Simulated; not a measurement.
# Zone-centre vibrations of CaF₂

Fluorite (CaF₂), cubic, space group Fm3̄m (No. 225), with a = 5.320 Å. Zone-centre modes computed with LDA by linear response (a plane-wave cutoff of 1143 eV and 8 × 8 × 8 k-points). Each line is drawn with a width of 8 cm⁻¹, chosen for the plot; the lines are those of transverse modes, and the longitudinal ones of polar modes lie higher.

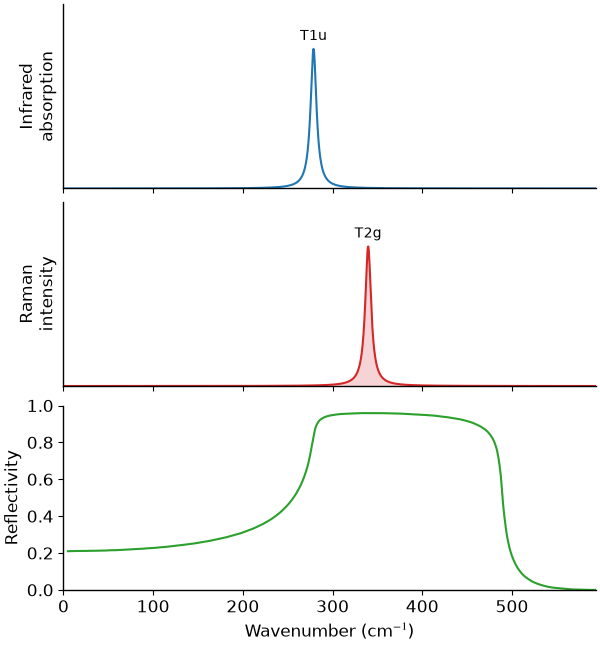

The primitive cell has three atoms, so there are 6 optical modes at the zone centre; they fall on two frequencies. Only the T1u mode at 278.8 cm⁻¹ shows in the infrared spectrum. Only the T2g mode at 339.7 cm⁻¹ shows in the Raman spectrum. The crystal has a centre of inversion, so no mode shows in both spectra. The vibrations raise the dielectric constant from 2.36 (electrons alone) to 7.26. By the Lyddane–Sachs–Teller relation the longitudinal partner of the single infrared mode then lies at 488 cm⁻¹. More than 80 % of the light is reflected from about 280 to 480 cm⁻¹: the reststrahlen band. The reflectivity treats each mode as an oscillator whose damping is assumed to be 2 % of its frequency.

The run (DFPT phonons and Raman tensors, LDA, CaF2, 3 atoms, k-mesh 8×8×8, cutoff 1142.9 eV) took 2.6 min on 2 threads of AMD EPYC 9R14 (Zen 4), shared host.
